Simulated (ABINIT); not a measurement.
Two runs on Mg2Ge (Fm-3m).

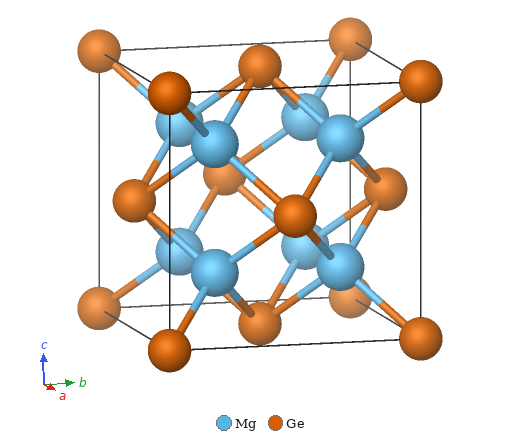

The structure (magnesium blue, germanium orange). Some periodic images of atoms are drawn too.

The database entry behind the starting cell differs from later determinations by our own check (0.1 to 0.3 % short, probably kX units), so it need not match the best structure at ambient conditions.

The structure is cubic, space group Fm-3m (No. 225). The conventional cell has a = 6.378 Å, b = 6.378 Å, c = 6.378 Å, α = 90.00°, β = 90.00°, γ = 90.00°. Nearest to Mg lie 4 Ge at 2.76 Å. Ge has 8 Mg at 2.76 Å nearest. Farther neighbours are not listed.

```
Mg Ge
1.0
     0.00000    3.18900    3.18900
     3.18900    0.00000    3.18900
     3.18900    3.18900    0.00000
Mg Ge
2 1
Direct
  0.25000 0.25000 0.25000
  0.75000 0.75000 0.75000
  0.00000 0.00000 0.00000
```

The cell and positions come from the Crystallography Open Database and are kept as given unless a step says otherwise.

The first (ABINIT, G0W0 on PBE, norm-conserving files, 4×4×4 mesh, 142 bands, screening to 130.6 eV, Godby-Needs plasmon pole) moved the gap on the mesh from 0.13 eV to 0.45 eV.

Question: What gap does the second give (ABINIT, evGW0 on PBE, norm-conserving files, 4×4×4 mesh, 142 bands, screening to 130.6 eV, Godby-Needs plasmon pole, carried to self-consistency)?

0.49 eV, that is +0.05 eV from the first. Updating the levels in G widens the gap a little.

The 4×4×4 mesh is coarse for this cell, which bears on the long-range parts of exchange and screening.

The RPA ε∞ on this mesh reaches over 25; with a narrow direct gap a coarse mesh can overstate it, and the correction is then too small.

Wall times in the study that this comes from, which may hold more runs than are used here (ABINIT, PBE, Mg2Ge, 3 atoms, cutoff 56 Ha), all on 4 MPI ranks of Intel Xeon 6975P-C (Granite Rapids), shared host:

| run | k-mesh | bands | screening cutoff | frequencies | runs | wall time |
| --- | --- | --- | --- | --- | --- | --- |
| SCF | 6×6×6 | – | – | – | 1 | 28 s |
| states at fixed density | 4×4×4 | 156 | – | – | 1 | 87 s |
| screening | 4×4×4 | 142 | 4.8 Ha | plasmon pole | 1 | 2.1 min |
| G0W0 self-energy | 4×4×4 | 142 | 4.8 Ha | plasmon pole | 1 | 15 s |
| evGW0 self-energy, one cycle | 4×4×4 | 142 | 4.8 Ha | plasmon pole | 3 | 2.2 min each |

Each time is that of one step. Some steps read the files of earlier runs, which need not all be listed here.

[Paths, hosts, dates, memory and timing lines, banners, echoed tables and standing remarks are left out of the program output.]

[Logs are printed without paths, hosts, clocks, repeated set-up lines and the standing remarks that a program may print on its own settings, such as how far it seeks lower states.]

[Runs of the session that timed out or met a known fault of the program may be left out.]

[Hosts, paths, dates, database ids (printed as entryN), source tags and the programs' standing remarks are cut or masked in the printed files.]

[G0W0 gaps are taken among the corrected bands and points alone; a level outside them can change the order at an edge.]

[Where the unnamed code stands beside ABINIT at settings called matched, ABINIT's density can come from a denser mesh and the files from another edition; pairs whose starting gaps differed by over 0.03 eV were left out, so agreement reads better than it is.]
